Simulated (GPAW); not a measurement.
Two runs on BaS (Fm-3m).

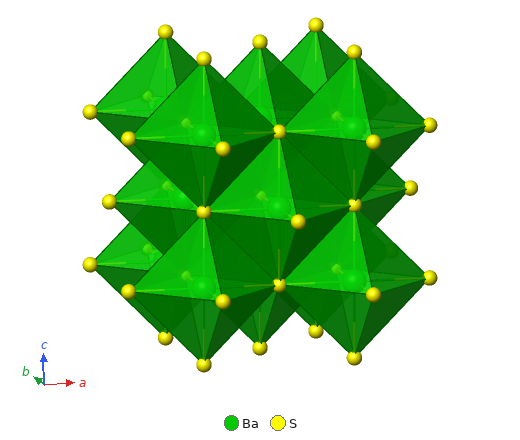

The structure (barium green, sulfur yellow). Some periodic images of atoms are drawn too.

The structure is cubic, space group Fm-3m (No. 225). Conventional cell: a = 6.388 Å, b = 6.388 Å, c = 6.388 Å, α = 90.00°, β = 90.00°, γ = 90.00°. Nearest to Ba lie 6 S at 3.19 Å. S has 6 Ba at 3.19 Å nearest. Farther neighbours and most contacts between anions are not listed.

```xyz
2
Lattice="0.0000 3.1938 3.1938 3.1937 0.0000 3.1938 3.1937 3.1938 0.0000" Properties=species:S:1:pos:R:3 pbc="T T T"
Ba    0.0000    0.0000    0.0000
S     3.1937    3.1938    3.1938
```

The cell and positions come from the Crystallography Open Database and are kept as given unless a step says otherwise. Spin-orbit coupling is left out unless a run names it.

The first (GPAW, G0W0 on PBE, PAW, 4×4×4 mesh, 357 bands, screening to 180 eV, Godby-Needs plasmon pole) moved the gap on the mesh from 2.13 eV to 3.49 eV.

Question: What gap does the second give (GPAW, G0W0 on PBE, extrapolated in the cutoff, PAW, 4×4×4 mesh, screening to 300 eV, Godby-Needs plasmon pole)?

3.59 eV, that is +0.10 eV from the first. 

These stock PAW sets were not made for GW.

In the G0W0, extrapolated in the cutoff run levels were corrected at 2 k points alone, so a gap called «on the mesh» is the least over those, and an edge elsewhere would be missed.

Measured cost of this study's runs, whether or not they are used above (GPAW, PBE, BaS, 2 atoms, cutoff 450 eV), all on 4 MPI ranks of Arm Neoverse V1, shared host:

| run | k-mesh | bands | screening cutoff | frequencies | wall time |
| --- | --- | --- | --- | --- | --- |
| SCF | 6×6×6 | – | – | – | 5.8 s |
| states at fixed density | 4×4×4 | 778 | – | – | 14 s |
| G0W0 | 4×4×4 | 357 | 180 eV | plasmon pole | 3.4 min |
| G0W0 | 4×4×4 | – | 300 eV | plasmon pole | 52 min |

Each time is that of one step. Some steps read the files of earlier runs, which need not all be listed here.

[Paths, hosts, dates, memory and timing lines, banners, echoed tables and standing remarks are left out of the program output.]

[Logs are printed without paths, hosts, clocks, repeated set-up lines and the standing remarks that a program may print on its own settings, such as how far it seeks lower states.]

[Runs of the session that timed out or met a known fault of the program may be left out.]

[Hosts, paths, dates, database ids (printed as entryN), source tags and the programs' standing remarks are cut or masked in the printed files.]
